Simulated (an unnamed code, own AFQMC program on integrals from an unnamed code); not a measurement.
**BGeH₂ (doublet): AFQMC on the coupled-cluster ladder at distance Ge1–B2 = 3.088 Å, cc-pVDZ**

How near does AFQMC come to the top of the ladder for BGeH₂ (doublet)?

Program: unnamed code, Gaussian basis, and an in-house AFQMC program on its integrals; all values are calculated. Level of theory: cc-pVDZ, frozen cores. These are calculated values, not measurements.

The runs, in order: PBE (unrestricted); r2SCAN (unrestricted); PBE0 (unrestricted); B3LYP (unrestricted); wB97M-V (unrestricted); B2PLYP (unrestricted); CCSD(T) on UHF; CCSDT(Q) on UHF; Phaseless AFQMC, CISD trial on UHF; CCSD(T) on ROHF; CCSDT(Q) on ROHF; Phaseless AFQMC, CISD trial on ROHF.

2 further runs of the same task are left out: 2 that didn't finish.

### 1 What is computed

The geometry derives from a PBE0/def2-TZVP stationary point (not a proven minimum). One bond is set to the value named and the two fragments are kept rigid. No spin-orbit coupling is included. The filled d shell of Ge may be among the frozen orbitals whatever the setting's name suggests; the logs give the count.

4 atoms, charge 0, spin multiplicity 2.

Atoms are counted from 1 here; the program's logs count them from 0.

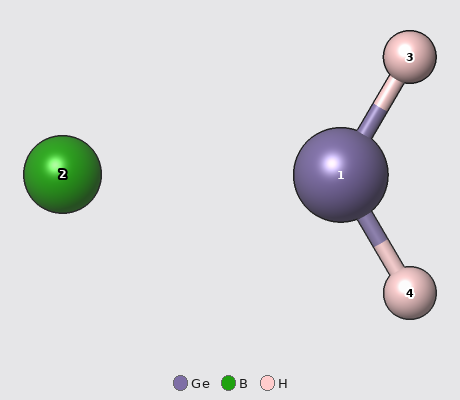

The geometry (germanium purple, boron green, hydrogen pink); atoms are numbered from 1 in the order of the file.

### 2 PBE (unrestricted)

File in.yaml:

```yaml
crystal:
  periodic: [false, false, false]
  atoms:
    - {symbol: Ge, position_ang: [0.000000, 0.000000, -0.372550]}
    - {symbol: B, position_ang: [0.000000, 0.000000, 2.715450]}
    - {symbol: H, position_ang: [0.000000, 1.313392, -1.138326]}
    - {symbol: H, position_ang: [0.000000, -1.313392, -1.138326]}
basis:
  gaussian: {orbitals: cc-pVDZ}
magnetization: {spin_polarized: true, initial_magnetization: 1}
hamiltonian: {xc: {name: PBE}}
output: {orbitals: {seedname: orbitals}}
```

Command:

```bash
dft run in.yaml --threads 1 --pin off --events-out ev --progress --plain --max-ram 1382MiB
```

Standard output:

```text
Functional definition: PBE
  name "PBE"
  cite "Perdew, Burke & Ernzerhof, Phys. Rev. Lett. 77, 3865 (1996) doi:10.1103/PhysRevLett.77.3865"
  parent pbe
  parameter kappa = 0.804
  parameter beta = 0.06672455060314922
  exchange = pbe_x(kappa = kappa, mu = beta*pi^2/3)
  correlation = pbe_c(beta = beta)
645 factors; their error is unknown
mean field evaluation 1: about -57207.7097 eV, gradient 1.2e1 eV
mean field evaluation 2: about -57100.9691 eV, gradient 7.8e1 eV
mean field evaluation 4: about -57206.9981 eV, gradient 1.5e1 eV
mean field evaluation 8: about -57209.7486 eV, gradient 3.4e-2 eV
mean field evaluation 16: about -57207.6268 eV, gradient 5.1e0 eV
mean field evaluation 32: about -57208.8842 eV, gradient 3.2e0 eV
mean field evaluation 64: about -57209.7103 eV, gradient 1.6e0 eV
mean field evaluation 96: about -57209.5334 eV, gradient 1.7e0 eV
mean field evaluation 128: about -57208.2705 eV, gradient 4.3e-2 eV
mean field -57209.74861983 eV, -2102.4194836182 hartree, gradient 1.7e-5 eV, S^2 0.754483; 17 other end points of the search recorded, 0 dependent functions left out
reference -57209.74865338 eV, -2102.4194848514 hartree; 20, 19 occupied and 31, 32 virtual orbitals, 645 factors
Total energy: -57209.74865338 eV, -2102.4194848514 hartree
```

Wall time 11 s (1 thread of Arm Neoverse V2, shared host).

From the report: ⟨S²⟩ of the determinant 0.754 (pure doublet: 0.75).

### 3 r2SCAN (unrestricted)

Edit in.yaml of step 2 so:

```diff
@@ -10,3 +10,2 @@
 magnetization: {spin_polarized: true, initial_magnetization: 1}
-hamiltonian: {xc: {name: PBE}}
-output: {orbitals: {seedname: orbitals}}
+hamiltonian: {xc: {name: r2SCAN}}
```

Same command.

Standard output (excerpt; [...] marks lines left out):

```text
Functional definition: r2SCAN
  name "r2SCAN"
  cite "Furness, Kaplan, Ning, Perdew & Sun, J. Phys. Chem. Lett. 11, 8208 (2020) doi:10.1021/acs.jpclett.0c02405"
  cite "Furness, Kaplan, Ning, Perdew & Sun, J. Phys. Chem. Lett. 11, 9248 (2020) doi:10.1021/acs.jpclett.0c03077"
  parent r2scan
[...]
645 factors; their error is unknown
[...]
mean field -57218.57542551 eV, -2102.7438627441 hartree, gradient 1.4e-5 eV, S^2 0.758901; 17 other end points of the search recorded, 0 dependent functions left out
reference -57218.57543667 eV, -2102.7438631542 hartree; 20, 19 occupied and 31, 32 virtual orbitals, 645 factors
Total energy: -57218.57543667 eV, -2102.7438631542 hartree
```

It took 33 s on 1 thread of Arm Neoverse V2, shared host.

From the report: ⟨S²⟩ of the determinant 0.759 (pure doublet: 0.75).

### 4 PBE0 (unrestricted)

Edit in.yaml of step 3 so:

```diff
@@ -10,2 +10,3 @@
 magnetization: {spin_polarized: true, initial_magnetization: 1}
-hamiltonian: {xc: {name: r2SCAN}}
+hamiltonian: {xc: {name: PBE0}}
+output: {orbitals: {seedname: orbitals}}
```

The command is unchanged.

Standard output (excerpt; [...] marks lines left out):

```text
Functional definition: PBE0
  name "PBE0"
  cite "Adamo & Barone, J. Chem. Phys. 110, 6158 (1999) doi:10.1063/1.478522"
  cite "Perdew, Burke & Ernzerhof, Phys. Rev. Lett. 77, 3865 (1996) doi:10.1103/PhysRevLett.77.3865"
  parent pbe
[...]
546 factors; integrals over basis functions are off by at most 1.1e-3 eV
[...]
mean field -57211.12445521 eV, -2102.4700446362 hartree, gradient 8.7e-6 eV, S^2 0.760122; 4 other end points of the search recorded, 0 dependent functions left out
reference -57211.12448035 eV, -2102.4700455598 hartree; 20, 19 occupied and 31, 32 virtual orbitals, 546 factors
Total energy: -57211.12448035 eV, -2102.4700455598 hartree
```

Wall time 3.7 s (1 thread of Arm Neoverse V2, shared host).

From the report: ⟨S²⟩ of the determinant 0.760 (pure doublet: 0.75).

### 5 B3LYP (unrestricted)

Edit in.yaml of step 4 so:

```diff
@@ -10,3 +10,2 @@
 magnetization: {spin_polarized: true, initial_magnetization: 1}
-hamiltonian: {xc: {name: PBE0}}
-output: {orbitals: {seedname: orbitals}}
+hamiltonian: {xc: {name: B3LYP}}
```

The command is unchanged.

Standard output (excerpt; [...] marks lines left out):

```text
Functional definition: B3LYP
  name "B3LYP"
  cite "Stephens, Devlin, Chabalowski & Frisch, J. Phys. Chem. 98, 11623 (1994) doi:10.1021/j100096a001"
  cite "Becke, Phys. Rev. A 38, 3098 (1988) doi:10.1103/PhysRevA.38.3098"
  cite "Lee, Yang & Parr, Phys. Rev. B 37, 785 (1988) doi:10.1103/PhysRevB.37.785"
  cite "Vosko, Wilk & Nusair, Can. J. Phys. 58, 1200 (1980) doi:10.1139/p80-159"
[...]
546 factors; integrals over basis functions are off by at most 1.1e-3 eV
[...]
mean field -57220.94184893 eV, -2102.8308272006 hartree, gradient 1.3e-5 eV, S^2 0.753217; 4 other end points of the search recorded, 0 dependent functions left out
reference -57220.94207081 eV, -2102.8308353546 hartree; 20, 19 occupied and 31, 32 virtual orbitals, 546 factors
Total energy: -57220.94207081 eV, -2102.8308353546 hartree
```

Wall time 3 s (1 thread of Arm Neoverse V2, shared host).

From the report: ⟨S²⟩ of the determinant 0.753 (pure doublet: 0.75).

### 6 wB97M-V (unrestricted)

Edit in.yaml of step 5 so:

```diff
@@ -10,2 +10,3 @@
 magnetization: {spin_polarized: true, initial_magnetization: 1}
-hamiltonian: {xc: {name: B3LYP}}
+hamiltonian: {xc: {name: wB97M-V}}
+output: {orbitals: {seedname: orbitals}}
```

The command is unchanged.

Standard output (excerpt; [...] marks lines left out):

```text
Functional definition: wB97M-V
  name "wB97M-V"
  cite "Mardirossian & Head-Gordon, J. Chem. Phys. 144, 214110 (2016) doi:10.1063/1.4952647"
  cite "Becke, J. Chem. Phys. 107, 8554 (1997) doi:10.1063/1.475007"
  cite "Vydrov & Van Voorhis, J. Chem. Phys. 133, 244103 (2010) doi:10.1063/1.3521275"
  # Of w^i u^j: cxij and so on, Table III.
[...]
  gx(w, u) = 1 - cx + cx01*u + cx10*w
  gss(w, u) = css00 + css04*u^4 + css10*w + css20*w^2 + css43*w^4*u^3
  gos(w, u) = cos00 + cos10*w + (cos20 + cos21*u)*w^2 + (cos60 + cos61*u)*w^6
[...]
      + integral(e_c_pw_mod_opposite_spin*gos(b97_w_opposite, b97_u_opposite)) + vv10(b, c)
546 factors; integrals over basis functions are off by at most 1.1e-3 eV
168 factors; integrals over basis functions are off by at most 1.3e-5 eV
[...]
mean field -57215.55222940 eV, -2102.6327623363 hartree, gradient 2.3e-5 eV, S^2 0.848489; 5 other end points of the search recorded, 0 dependent functions left out
reference -57215.55226634 eV, -2102.6327636938 hartree; 20, 19 occupied and 31, 32 virtual orbitals, 546 factors
Total energy: -57215.55226634 eV, -2102.6327636938 hartree
```

It took 12 s on 1 thread of Arm Neoverse V2, shared host.

From the report: ⟨S²⟩ of the determinant 0.848 (pure doublet: 0.75).

### 7 B2PLYP (unrestricted)

Edit in.yaml of step 6 so:

```diff
@@ -10,3 +10,3 @@
 magnetization: {spin_polarized: true, initial_magnetization: 1}
-hamiltonian: {xc: {name: wB97M-V}}
-output: {orbitals: {seedname: orbitals}}
+hamiltonian: {xc: {name: B2PLYP}}
+correlation: {electrons: outside_noble_gas}
```

Launched as before.

Standard output (excerpt; [...] marks lines left out):

```text
Functional definition: B2PLYP
  name "B2PLYP"
  cite "Grimme, J. Chem. Phys. 124, 034108 (2006) doi:10.1063/1.2148954"
  cite "Becke, Phys. Rev. A 38, 3098 (1988) doi:10.1103/PhysRevA.38.3098"
  cite "Lee, Yang & Parr, Phys. Rev. B 37, 785 (1988) doi:10.1103/PhysRevB.37.785"
[...]
546 factors; integrals over basis functions are off by at most 1.1e-3 eV
[...]
mean field -57205.68965658 eV, -2102.2703194701 hartree, gradient 2.5e-6 eV, S^2 1.138117; 12 other end points of the search recorded, 0 dependent functions left out
15 core orbitals not correlated: weight in the atoms' cores, before any rotation towards them, 0.999 or more for the frozen orbitals, at most 0.001 for the correlated occupied ones
reference -57205.68980171 eV, -2102.2703248036 hartree; 5, 4 occupied and 31, 32 virtual orbitals, 546 factors
second order -4.48900027 eV of doubles, -0.00000000 eV of singles
Total energy: -57206.90183178 eV, -2102.3148660872 hartree
```

It took 16 s on 1 thread of Arm Neoverse V2, shared host.

From the report: ⟨S²⟩ of the determinant 1.138 (pure doublet: 0.75).

### 8 CCSD(T) on UHF

Edit in.yaml of step 7 so:

```diff
@@ -10,3 +10,2 @@
 magnetization: {spin_polarized: true, initial_magnetization: 1}
-hamiltonian: {xc: {name: B2PLYP}}
-correlation: {electrons: outside_noble_gas}
+correlation: {method: ccsd_t, electrons: outside_noble_gas, hamiltonian_folder: ham}
```

The command is unchanged.

Standard output (excerpt; [...] marks lines left out):

```text
Functional definition: HF
  name "HF"
  cite "Fock, Z. Phys. 61, 126 (1930) doi:10.1007/BF01340294"
  parent pbe
[...]
546 factors; integrals over basis functions are off by at most 1.1e-3 eV
[...]
mean field -57170.28736640 eV, -2100.9693093027 hartree, gradient 2.8e-6 eV, S^2 1.434191; 37 other end points of the search recorded, 0 dependent functions left out
determinant -57170.28736640 eV, -2100.9693093027 hartree, with singles and doubles -57174.84064564 eV, -2101.1366392282 hartree
determinant -57170.14016584 eV, -2100.9638997818 hartree, with singles and doubles -57174.65915310 eV, -2101.1299695006 hartree
determinant -57170.11924289 eV, -2100.9631308774 hartree, with singles and doubles -57174.49158010 eV, -2101.1238113064 hartree
determinant -57169.97482869 eV, -2100.9578237535 hartree, with singles and doubles -57174.71867664 eV, -2101.1321569503 hartree
[...]
determinant -57169.64912767 eV, -2100.9458544619 hartree, with singles and doubles -57174.83136804 eV, -2101.1362982827 hartree
determinant -57169.61159948 eV, -2100.9444753265 hartree, with singles and doubles -57174.84243727 eV, -2101.1367050694 hartree
determinant -57169.61159948 eV, -2100.9444753265 hartree, with singles and doubles -57174.84416125 eV, -2101.1367684247 hartree
15 core orbitals not correlated: weight in the atoms' cores, before any rotation towards them, 0.999 or more for the frozen orbitals, at most 0.000 for the correlated occupied ones
reference -57170.28736640 eV, -2100.9693093027 hartree; 5, 4 occupied and 31, 32 virtual orbitals, 546 factors
second order -3.13174916 eV of doubles, -0.00000000 eV of singles
cycle   1  -4.58027733 eV  change    1.5e-6 eV  update   5.3e-6
[...]
cycle   5  -4.58025157 eV  change    5.6e-6 eV  update   1.4e-6
perturbative correction -0.19121190 eV, -0.0070269078 hartree
Total energy: -57175.05882987 eV, -2101.1446573510 hartree
```

Wall time 36 s (1 thread of Arm Neoverse V2, shared host).

From the report: ⟨S²⟩ of the determinant 1.434 (pure doublet: 0.75); correlation -4.7715 eV; T1 0.075; largest double amplitude 0.19. The determinant is far from a pure spin state, so its energy mixes those of several spin states (harmless only where they are near-degenerate, as at dissociation).

This run also writes the integrals to the folder ham.

### 9 CCSDT(Q) on UHF

Edit in.yaml of step 8 so:

```diff
@@ -10,2 +10,2 @@
 magnetization: {spin_polarized: true, initial_magnetization: 1}
-correlation: {method: ccsd_t, electrons: outside_noble_gas, hamiltonian_folder: ham}
+correlation: {method: ccsdt_q, electrons: outside_noble_gas}
```

Same command.

Standard output (excerpt; [...] marks lines left out):

```text
Functional definition: HF
  name "HF"
  cite "Fock, Z. Phys. 61, 126 (1930) doi:10.1007/BF01340294"
  parent pbe
[...]
979 factors; integrals over basis functions are off by at most 1.8e-7 eV
[...]
mean field -57170.28743586 eV, -2100.9693118552 hartree, gradient 1.3e-6 eV, S^2 1.434193; 38 other end points of the search recorded, 0 dependent functions left out
determinant -57170.28743586 eV, -2100.9693118552 hartree, with singles and doubles -57174.84071288 eV, -2101.1366416995 hartree
determinant -57170.14024069 eV, -2100.9639025326 hartree, with singles and doubles -57174.65922533 eV, -2101.1299721548 hartree
determinant -57170.11931775 eV, -2100.9631336287 hartree, with singles and doubles -57174.49165837 eV, -2101.1238141829 hartree
determinant -57169.97490057 eV, -2100.9578263953 hartree, with singles and doubles -57174.71875143 eV, -2101.1321596987 hartree
[...]
determinant -57169.64919517 eV, -2100.9458569425 hartree, with singles and doubles -57174.83144791 eV, -2101.1363012181 hartree
determinant -57169.61166481 eV, -2100.9444777272 hartree, with singles and doubles -57174.84250598 eV, -2101.1367075945 hartree
determinant -57169.61166481 eV, -2100.9444777272 hartree, with singles and doubles -57174.84422926 eV, -2101.1367709240 hartree
15 core orbitals not correlated: weight in the atoms' cores, before any rotation towards them, 0.999 or more for the frozen orbitals, at most 0.000 for the correlated occupied ones
reference -57170.28743586 eV, -2100.9693118552 hartree; 5, 4 occupied and 31, 32 virtual orbitals, 979 factors
second order -3.13177124 eV of doubles, -0.00000000 eV of singles
cycle   1  -3.90355995 eV  change   -7.7e-1 eV  update   9.4e-2
[...]
cycle  38  -4.92974199 eV  change   -1.6e-7 eV  update   1.9e-7
perturbative correction -0.04431890 eV, -0.0016286894 hartree
Total energy: -57175.26149675 eV, -2101.1521052213 hartree
```

Run time: 65 s. Hardware: 1 thread of Arm Neoverse V2, shared host.

From the report: ⟨S²⟩ of the determinant 1.434 (pure doublet: 0.75); correlation -4.9741 eV; T1 0.123; largest double amplitude 0.34. The determinant is far from a pure spin state, so its energy mixes those of several spin states (harmless only where they are near-degenerate, as at dissociation).

### 10 Phaseless AFQMC, CISD trial on UHF

It reads the integrals that the CCSD(T) run on this determinant wrote.

Command:

```bash
afqmc ham --method phaseless --trial cisd --walkers 60 --populations 1 --least-time 40 --time-step 0.005 --steps-per-block 50 --equilibration-blocks 40 --max-blocks 300 --target-error 0.00072 --factor-cut 1e-05 --start spin_pure --seed 4876 --release-times 0.24,0.51,0.99,1.62,2.4 --release-step 0.03 --release-every 4 --taylor-order 6
```

Standard output:

```text
orbitals 36  electrons 5 4  factors 269 of 546
reference energy -2100.96930930 Eh
CCSD correlation -0.16832054 Eh in 21 cycles, weight of the determinant in the CISD state 0.7384
energy of the start -2101.111784 Eh
 block  time / (1/Eh)  mean weight  energy / Eh
     1     0.250  0.9997  -2101.119590
     2     0.500  1.0012  -2101.125364
     3     0.750  1.0004  -2101.127697
     4     1.000  0.9993  -2101.133989
     5     1.250  0.9992  -2101.135078
     6     1.500  0.9997  -2101.136922
     7     1.750  1.0010  -2101.140419
     8     2.000  1.0000  -2101.142578
     9     2.250  0.9988  -2101.139882
    10     2.500  0.9991  -2101.142664
    11     2.750  0.9987  -2101.141273
    16     4.000  0.9990  -2101.145941
    21     5.250  1.0012  -2101.153823
    26     6.500  0.9986  -2101.144440
    31     7.750  1.0021  -2101.156238
    36     9.000  1.0003  -2101.151017
    41    10.250  1.0001  -2101.146481
    46    11.500  0.9996  -2101.151504
    51    12.750  1.0004  -2101.147879
    56    14.000  0.9997  -2101.150900
    61    15.250  0.9997  -2101.141959
    66    16.500  0.9975  -2101.146871
    71    17.750  1.0001  -2101.153303
    76    19.000  1.0011  -2101.144117
    81    20.250  1.0017  -2101.142412
    86    21.500  0.9991  -2101.144738
    91    22.750  0.9996  -2101.142522
    96    24.000  0.9982  -2101.147150
   101    25.250  0.9990  -2101.151038
   106    26.500  1.0014  -2101.148030
   111    27.750  0.9991  -2101.152088
   116    29.000  0.9995  -2101.155704
   121    30.250  1.0003  -2101.145476
   126    31.500  0.9993  -2101.146963
   131    32.750  0.9998  -2101.138964
   136    34.000  0.9974  -2101.145235
   141    35.250  0.9999  -2101.147686
   146    36.500  1.0024  -2101.151718
   151    37.750  1.0005  -2101.143323
   156    39.000  1.0014  -2101.144040
   161    40.250  0.9986  -2101.145916
   166    41.500  1.0020  -2101.158540
   171    42.750  1.0027  -2101.144861
   176    44.000  1.0001  -2101.147192
   181    45.250  0.9991  -2101.148194
   186    46.500  0.9986  -2101.151637
   191    47.750  0.9982  -2101.146461
   196    49.000  0.9982  -2101.147517
blocks merged  error / Eh  count
     1  0.000403  160
     2  0.000514  80
     4  0.000617  40
     8  0.000648  20
    16  0.000692  10
released: time / (1/Eh)  energy / Eh  error  mean overlap
  0.24  -2101.149184  0.000804  0.9993
  0.51  -2101.148823  0.001036  1.0056
  0.99  -2101.147868  0.001095  1.0231
  1.62  -2101.148345  0.001188  1.0407
  2.40  -2101.151300  0.001412  1.0159
energy -2101.148071 +/- 0.000648 Eh
```

Energy -57175.1517 ± 0.0176 eV. Caveats: constraint bias not in the error.

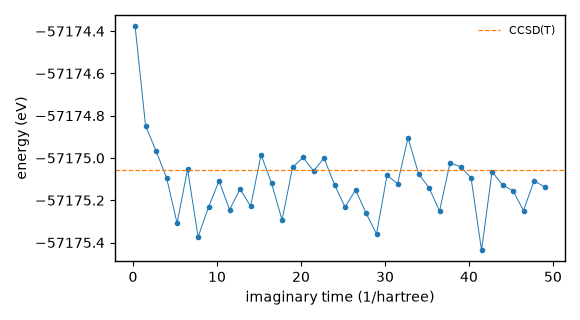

Block energies along the walk.

### 11 CCSD(T) on ROHF

Edit in.yaml of step 9 so:

```diff
@@ -9,3 +9,3 @@
   gaussian: {orbitals: cc-pVDZ}
-magnetization: {spin_polarized: true, initial_magnetization: 1}
-correlation: {method: ccsdt_q, electrons: outside_noble_gas}
+magnetization: {spin_polarized: false, initial_magnetization: 1}
+correlation: {method: ccsd_t, electrons: outside_noble_gas, hamiltonian_folder: ham}
```

Command:

```bash
dft run in.yaml --threads 1 --pin off --events-out ev --progress --plain --max-ram 1382MiB
```

Standard output (excerpt; [...] marks lines left out):

```text
Functional definition: HF
  name "HF"
  cite "Fock, Z. Phys. 61, 126 (1930) doi:10.1007/BF01340294"
  parent pbe
[...]
546 factors; integrals over basis functions are off by at most 1.1e-3 eV
[...]
mean field -57169.88407831 eV, -2100.9544887386 hartree, gradient 2.6e-6 eV, S^2 0.750000; 19 other end points of the search recorded, 0 dependent functions left out
[...]
determinant -57169.88407831 eV, -2100.9544887386 hartree, with singles and doubles -57174.72344103 eV, -2101.1323320385 hartree
determinant -57169.82126699 eV, -2100.9521804652 hartree, with singles and doubles -57174.56728924 eV, -2101.1265935660 hartree
determinant -57169.55732313 eV, -2100.9424807074 hartree, with singles and doubles -57174.85434533 eV, -2101.1371426826 hartree
determinant -57169.38529423 eV, -2100.9361587618 hartree, with singles and doubles -57174.72433103 eV, -2101.1323647452 hartree
[...]
determinant -57169.38529423 eV, -2100.9361587618 hartree, with singles and doubles -57174.73609161 eV, -2101.1327969388 hartree
determinant -57169.67480779 eV, -2100.9467981889 hartree, with singles and doubles -57174.72704944 eV, -2101.1324646449 hartree
determinant -57169.67480779 eV, -2100.9467981889 hartree, with singles and doubles -57174.77258584 eV, -2101.1341380767 hartree
unrestricted determinant -57170.28736640 eV, -2100.9693093027 hartree, S^2 1.4342
15 core orbitals not correlated: weight in the atoms' cores, before any rotation towards them, 0.999 or more for the frozen orbitals, at most 0.000 for the correlated occupied ones
reference -57169.55732313 eV, -2100.9424807074 hartree; 5, 4 occupied and 31, 32 virtual orbitals, 546 factors
second order -3.88389510 eV of doubles, -0.05613787 eV of singles
cycle   1  -5.29491681 eV  change    1.9e-6 eV  update   3.9e-6
perturbative correction -0.23885295 eV, -0.0087776840 hartree
Total energy: -57175.09109289 eV, -2101.1458429950 hartree
```

Wall time 18 s (1 thread of Arm Neoverse V2, shared host).

From the report: correlation -5.5338 eV; T1 0.049; largest double amplitude 0.21.

This run also writes the integrals to the folder ham.

[end of part 1 of 2]
